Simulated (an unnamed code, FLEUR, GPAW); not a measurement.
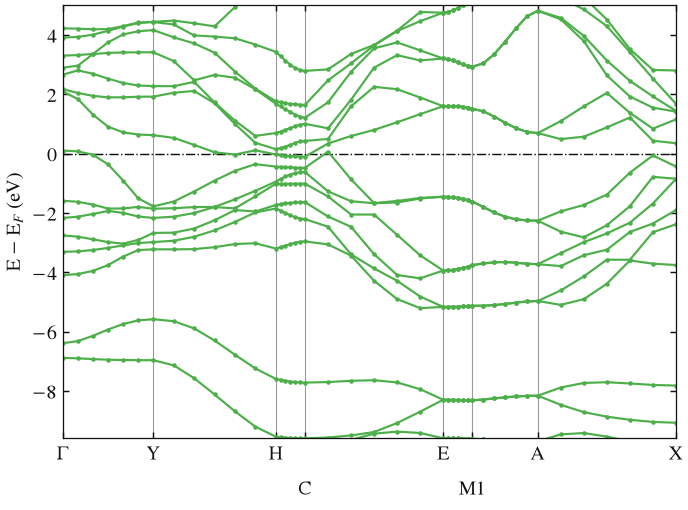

Band structure. Energies are counted from the Fermi level. The path runs straight from each named point to the next. The path has few k points, so lines between them are rough.

Q: Which system does the plot belong to?
A. MoPd, space group R-3m (No. 166), 2 atoms in the primitive cell (a = 2.775 Å, c = 13.934 Å (hexagonal axes)); PBEsol+U
B. Pt3Ag, space group Pm-3m, 4 atoms in the cell (cubic a = 3.900 Å); PBEsol+SOC
C. Sb, space group P2_1/m, 4 atoms in the cell, strain z fixed volume of 0.04 (a = 4.44 Å, b = 4.34 Å, c = 6.74 Å, α = 90.00°, β = 101.07°, γ = 90.00°); PBEsol

A: C. A metal: bands cross the Fermi level along this path. At Y the nearest levels lie 1.77 eV below and 0.63 eV above the Fermi level.

Computed with the unnamed code: PBEsol, all-electron LAPW, no spin polarisation, no spin-orbit coupling, 6×6×4 k mesh, Fermi-Dirac smearing of 0.05 eV.

Spin-orbit coupling is left out, which matters for Sb. This isn't the form of Sb at room conditions, which is rhombohedral. Bands are joined in order of energy, so crossings between the computed points show as kinks or gaps. In reduced coordinates of the cell that was run, Y is (0, 0, 0.5), H is (−0.454, 0, 0.632), C is (−0.5, 0, 0.5), E is (−0.5, 0.5, 0.5), M1 is (−0.546, 0.5, 0.368), A is (−0.5, 0.5, 0) and X is (−0.5, 0, 0).

Time and hardware: PBEsol band structure in the unnamed code, 29 s on 2 threads. The hosts were shared with other jobs. The unnamed code was a development build.
